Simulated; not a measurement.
Single-point calculation, with input and output: SiCl4

The run: single-point calculation of SiCl4. Method and program: RKS BLYP-D4/def2-TZVPP.

The geometry comes from this level: PBE0-D4/def2-TZVP.

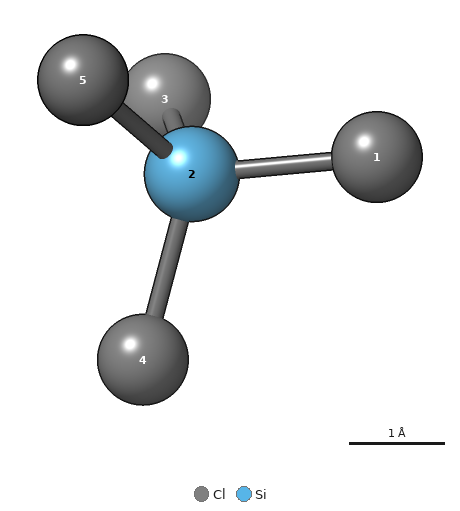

*The structure as given in the input (ball-and-stick view, seen at a tilt; atoms are numbered from 1 in the order of the input).*

Bond lengths as drawn: Cl–Si 2.02 Å.

### Input
```yaml
crystal:
  periodic: [false, false, false]
  atoms:
    - {symbol: Cl, position_ang: [-0.084560, 0.022107, -0.568697]}
    - {symbol: Si, position_ang: [-0.406136, 0.054201, -2.564184]}
    - {symbol: Cl, position_ang: [-0.202862, -1.813794, -3.309613]}
    - {symbol: Cl, position_ang: [-2.275737, 0.727779, -2.934690]}
    - {symbol: Cl, position_ang: [0.938612, 1.280716, -3.443793]}
basis:
  gaussian: {orbitals: def2-TZVPP}
hamiltonian: {xc: {name: BLYP}, dispersion: d4}
```

Machine: 4 CPU threads, shared host.

Launched with:
```bash
dft run in.yaml --threads 4 --pin off --events-out ev --progress --plain --max-ram 66560MiB --backend cpu
```

### What the program printed
```
Functional definition: BLYP
  name "BLYP"
  cite "Becke, Phys. Rev. A 38, 3098 (1988) doi:10.1103/PhysRevA.38.3098"
  cite "Lee, Yang & Parr, Phys. Rev. B 37, 785 (1988) doi:10.1103/PhysRevB.37.785"
  parameter beta = 0.0042
  parameter a = 0.04918
  parameter b = 0.132
  parameter c = 0.2533
  parameter d = 0.349
  exchange = b88_x(beta = beta)
  correlation = lyp_c(a = a, b = b, c = c, d = d)
1464 factors; their error is unknown
mean field evaluation 1: about -57974.0510 eV, gradient 2.4e1 eV
mean field evaluation 2: about -57973.9009 eV, gradient 2.8e1 eV
mean field evaluation 4: about -57975.2941 eV, gradient 2.4e0 eV
mean field evaluation 8: about -57975.3025 eV, gradient 1.1e-2 eV
mean field evaluation 16: about -57975.2561 eV, gradient 3.8e-5 eV
mean field -57975.25610136 eV, -2130.5513646850 hartree, gradient 3.8e-5 eV, S^2 0.000000; 0 other end points of the search recorded, 0 dependent functions left out
reference -57975.25648029 eV, -2130.5513786105 hartree; 41, 41 occupied and 169, 169 virtual orbitals, 1464 factors
Total energy: -57975.83959966 eV, -2130.5728078521 hartree
```

### Key numbers

| quantity | value |
| --- | --- |
| outcome | converged |
| total energy | −57975.8396 eV |
| mean-field energy | −57975.2565 eV |
| dispersion energy | −0.5831 eV |
| SCF solution under orbital rotations | stable |
| wall time | 1.5 s (CPU time 4.8 s) |
| peak memory | 0.84 GiB |

Hardware: 4 threads of AMD EPYC 7R13. The machine was shared with other jobs. The program was a development build.
